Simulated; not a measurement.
**The first electron to leave Fe³⁺**

Fe³⁺ stands in [Ar] 3d5. From which sub-shell is an electron easiest to take? Each removal is a run of its own. The parent's configuration is the lowest that an earlier search found at this level.

Method: non-relativistic Kohn-Sham, PBE, spin-polarised, spherical densities, point nucleus; open shells are filled with parallel spins first. Code: a radial shooting solver on a logarithmic mesh, Libxc functionals.

3 further runs of the same task are left out: 3 set aside as unsound or not needed.

**What was measured.**

From NIST: ionisation energy of Fe³⁺ 54.91 ± 0.04 eV.

The results are compared with them further down.

## (1) The atom as given

```
element       : iron (Z = 26)
charge        : +3
electrons     : 23
configuration : [Ar] 3d5
```

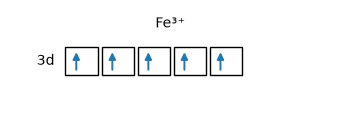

The shells outside the core, filled by Hund's rule for the drawing.

In the logs a row gives level, spin channel, occupation and eigenvalue; Etot, Ekin, Encl (electron-nucleus), Eh (Hartree) and Exc are energies, all in hartree; err is the last residual, it the number of iterations.

## (2) The parent, Fe³⁺

From an earlier run at this level the parent has E = -1261.382862 hartree and these outer levels (eV):

```csv
level,occupation,energy (eV)
2p up,3,-733.93
2p down,3,-731.89
3s up,1,-131.09
3s down,1,-125.06
3p up,3,-98.538
3p down,3,-92.606
3d up,5,-45.447
3d down,0,-39.813
```

## (3) Remove 3d: [Ar] 3d4

Settings of this run:

```text
Z 26
configuration [Ar] 3d4
relativity non-relativistic
functional pbe,pbe
spin polarised
nucleus point
```

Standard output:

```text
1s      1   1.0000        -257.00394882
2s      1   1.0000         -31.92383987
2p      1   3.0000         -27.84891363
3s      1   1.0000          -5.59762920
3p      1   3.0000          -4.39132588
3d      1   4.0000          -2.41300511
1s      2   1.0000        -257.00444031
2s      2   1.0000         -31.83318823
2p      2   3.0000         -27.78132785
3s      2   1.0000          -5.40424184
3p      2   3.0000          -4.20098711
3d      2   0.0000          -2.22782286
Etot -1259.3481981274476
Ekin 1258.4665698868719
Encl -2948.421622124458
Eh 484.2164836250213
Exc -53.609629514882954
err 2.028267070285119e-09
it 14
```

E − E(parent) = 55.366 eV.

## (4) Remove 3p: [Ne] 3s2 3p5 3d5

Settings of this run:

```text
Z 26
configuration [Ne] 3s2 3p5 3d5
relativity non-relativistic
functional pbe,pbe
spin polarised
nucleus point
```

Standard output:

```text
1s      1   1.0000        -257.16501907
2s      1   1.0000         -31.96991262
2p      1   3.0000         -27.90906992
3s      1   1.0000          -5.65871423
3p      1   3.0000          -4.45188355
3d      1   5.0000          -2.46453076
1s      2   1.0000        -257.14756171
2s      2   1.0000         -31.84379350
2p      2   3.0000         -27.80453123
3s      2   1.0000          -5.34803781
3p      2   2.0000          -4.14775654
3d      2   0.0000          -2.17861413
Etot -1257.6117855648858
Ekin 1256.7517441965217
Encl -2944.006937309885
Eh 483.36963995581834
Exc -53.726232407340746
err 1.603556060337382e-09
it 14
```

E − E(parent) = 102.62 eV.

## (5) Remove 3s: [Ne] 3s1 3p6 3d5

Settings of this run:

```text
Z 26
configuration [Ne] 3s1 3p6 3d5
relativity non-relativistic
functional pbe,pbe
spin polarised
nucleus point
```

Standard output:

```text
1s      1   1.0000        -257.17016433
2s      1   1.0000         -31.98478431
2p      1   3.0000         -27.91752831
3s      1   1.0000          -5.67123539
3p      1   3.0000          -4.46306593
3d      1   5.0000          -2.47547057
1s      2   1.0000        -257.14955947
2s      2   1.0000         -31.85290066
2p      2   3.0000         -27.81391462
3s      2   0.0000          -5.35449107
3p      2   3.0000          -4.15517028
3d      2   0.0000          -2.18753283
Etot -1256.41198316635
Ekin 1255.5534493037662
Encl -2941.437552900029
Eh 483.1522965057885
Exc -53.68017607587566
err 1.4125419626821602e-10
it 15
```

E − E(parent) = 135.26 eV.

## (6) Remove 2p: [He] 2s2 2p5 3s2 3p6 3d5

Settings of this run:

```text
Z 26
configuration [He] 2s2 2p5 3s2 3p6 3d5
relativity non-relativistic
functional pbe,pbe
spin polarised
nucleus point
```

Standard output:

```text
1s      1   1.0000        -259.65678531
2s      1   1.0000         -33.32643028
2p      1   3.0000         -29.48946829
3s      1   1.0000          -5.78621998
3p      1   3.0000          -4.58530805
3d      1   5.0000          -2.57159767
1s      2   1.0000        -259.51674549
2s      2   1.0000         -32.95825853
2p      2   2.0000         -29.11165941
3s      2   1.0000          -5.52451797
3p      2   3.0000          -4.32437661
3d      2   0.0000          -2.31371146
Etot -1233.387749844644
Ekin 1232.5203696647484
Encl -2879.59457240116
Eh 465.84743648587266
Exc -52.16098359410529
err 5.099251426044934e-09
it 14
```

E − E(parent) = 761.79 eV.

## (7) Ion rearranged (move 3d to 4s after a removal): [Ar] 3d3 4s1

Settings of this run:

```text
Z 26
configuration [Ar] 3d3 4s1
relativity non-relativistic
functional pbe,pbe
spin polarised
nucleus point
```

Standard output:

```text
1s      1   1.0000        -257.41146378
2s      1   1.0000         -32.37481734
2p      1   3.0000         -28.29824381
3s      1   1.0000          -5.93029956
3p      1   3.0000          -4.71603306
3d      1   3.0000          -2.72565954
4s      1   1.0000          -1.74832360
1s      2   1.0000        -257.40826677
2s      2   1.0000         -32.29683363
2p      2   3.0000         -28.23926695
3s      2   1.0000          -5.76673856
3p      2   3.0000          -4.55378761
3d      2   0.0000          -2.56207024
4s      2   0.0000          -1.63440397
Etot -1258.4652984518968
Ekin 1257.606945704381
Encl -2938.7125528555443
Eh 475.6999158435773
Exc -53.05960714431077
err 6.256742863484265e-10
it 14
```

E − E(parent) = 79.391 eV.

## (8) Ion rearranged (move 3d to 4p after a removal): [Ar] 3d3 4p1

Settings of this run:

```text
Z 26
configuration [Ar] 3d3 4p1
relativity non-relativistic
functional pbe,pbe
spin polarised
nucleus point
```

Standard output:

```text
1s      1   1.0000        -257.44598471
2s      1   1.0000         -32.40999415
2p      1   3.0000         -28.33345737
3s      1   1.0000          -5.96588596
3p      1   3.0000          -4.75119348
3d      1   3.0000          -2.75947386
4p      1   1.0000          -1.45603219
1s      2   1.0000        -257.44343190
2s      2   1.0000         -32.33275016
2p      2   3.0000         -28.27419429
3s      2   1.0000          -5.80346512
3p      2   3.0000          -4.59016142
3d      2   0.0000          -2.59769579
4p      2   0.0000          -1.34397955
Etot -1258.1544446777925
Ekin 1257.2983682697327
Encl -2937.3636651121246
Eh 474.9280346471786
Exc -53.017182482579194
err 1.2994820033382009e-09
it 14
```

E − E(parent) = 87.850 eV.

## (9) All runs together

```csv
case,final configuration,Δ-SCF (eV),−ε of the level emptied (eV)
remove 3d,[Ar] 3d4,55.366,45.447
ion rearranged (move 3d to 4s after a removal),[Ar] 3d3 4s1,79.391,-
ion rearranged (move 3d to 4p after a removal),[Ar] 3d3 4p1,87.850,-
remove 3p,[Ne] 3s2 3p5 3d5,102.62,92.606
remove 3s,[Ne] 3s1 3p6 3d5,135.26,125.06
remove 2p,[He] 2s2 2p5 3s2 3p6 3d5,761.79,731.89
```

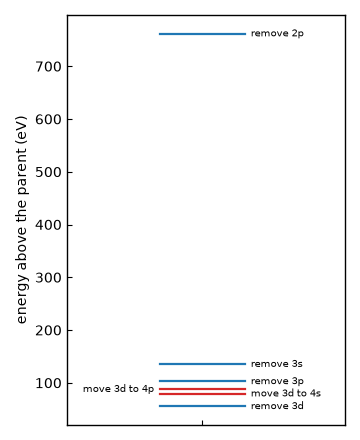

Cost of each removal (blue) and rearrangement (red).

**Reading.** Removal from 3d costs least (55.366 eV), ahead of 3p (102.62 eV). 3d is also the highest occupied level of the parent. NIST lists 54.91 eV (measured), between the same two configurations. Open shells are spherical and high-spin; term and fine-structure splittings are not resolved.

Run times: 7 timed runs behind this needed 0.08 to 0.09 s of wall time each (median 0.08 s), on one thread (processor not recorded).
